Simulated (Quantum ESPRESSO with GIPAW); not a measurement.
# K₃ScF₆: ¹⁹F shift tensor and powder pattern

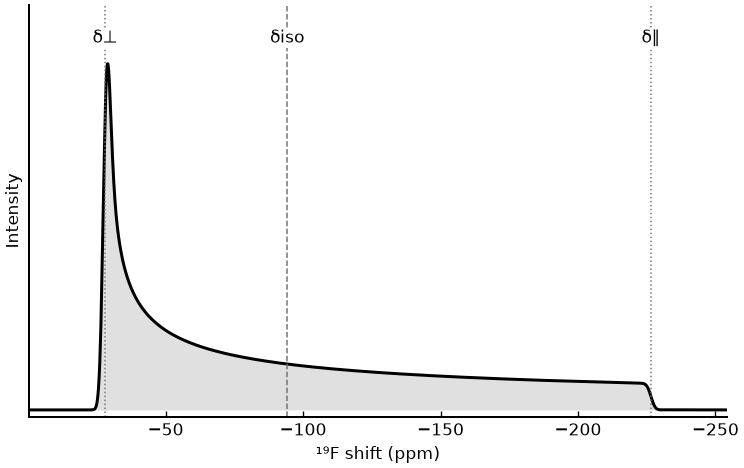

K₃ScF₆, cubic, space group Fm3̄m (No. 225). The magnetic shielding tensors come from a GIPAW calculation (PBEsol, Quantum ESPRESSO), after the atoms had been relaxed in the given cell. A straight line, fitted to 5 measured shifts of other solids with a scatter of 5.3 ppm, turns shielding into shift; the zero is CFCl₃. The plot shows what the F site would give in a powder that doesn't spin, from the shielding tensor alone; couplings to other nuclei are left out, and 2.8 ppm of broadening is added. The tensor is scaled by the slope of the line, as the shift is.

Each F atom has one Sc and five K at 2.00 to 3.17 Å. Two of the three principal shifts coincide, so the pattern has one high edge at δ⊥ = −28.0 ppm, where the field lies across the unique axis, and runs out at δ∥ = −226.6 ppm, where it lies along it. Far more crystallites have the axis across the field than along it, which is why the edge at δ⊥ is the high one. The span is 198.6 ppm; the mean of the three, −94.2 ppm, is where the line stands under fast magic-angle spinning. The run says nothing on whether this crystal structure is the stable one.

Wall times in the study that this comes from, which may hold more runs than are used here (PBEsol, K3ScF6, 10 atoms, k-mesh 3×3×3, cutoff 60 Ry), all on 4 MPI ranks of Arm Neoverse V1, shared host:

| program | run | wall time |
| --- | --- | --- |
| Quantum ESPRESSO's pw.x | SCF | 35 s |
| Quantum ESPRESSO's gipaw.x | NMR shieldings | 4.9 min |

Each time is that of one step. Some steps read the files of earlier runs, which need not all be listed here.

[This study's Quantum ESPRESSO runs used a patched development version (8.0dev).]
